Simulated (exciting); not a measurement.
System: CsCl-type KBr, space group Pm-3m (No. 221), 2 atoms in the cell; cubic a = 4.043 Å. Run without spin-orbit coupling: LDA, all-electron LAPW+lo, shipped species files, valence relativity iora*, 7×7×7 k mesh, Gaussian smearing of 0.05 eV (exciting). Run with it: LDA with TS dispersion, all-electron LAPW+lo, shipped species files, valence relativity iora*, 4×4×4 k mesh, Gaussian smearing of 0.05 eV (exciting sodium). Neither carries moments.

Without spin-orbit coupling the direct gap is 3.74 eV at Γ.

> What does spin-orbit coupling change near the gap?

The threefold valence top at Γ (six states with spin) splits into a fourfold level on top and a twofold one 0.50 eV below it, the split-off level. The vertical gap goes from 3.74 to 3.58 eV at Γ. A third of the splitting is 0.17 eV, which accounts for the change at Γ: the fourfold level rises by about that much.

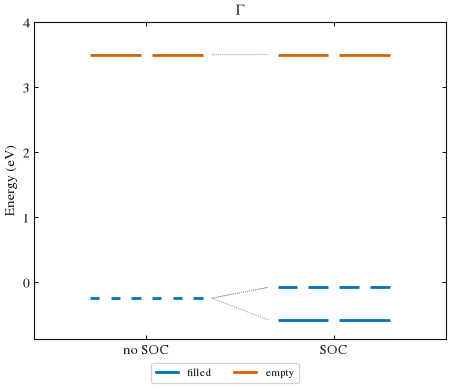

Levels at Γ, each bar one state with spin counted. Zero is the valence top without spin-orbit coupling, and the two sets are aligned on the mean of the six top valence states at Γ.

LDA, GGA and most meta-GGA functionals understate gaps. The usual form of KBr is rocksalt.

Time and hardware: of two timed runs behind this (inputs of 2 atoms), the shorter needed 2.9 min of wall time and the longer 3.3 min, on one thread of Arm Neoverse V2 or Intel Xeon Platinum 8488C (Sapphire Rapids). For example: LDA single point, 2.9 min. The hosts were shared, so the times are rough.
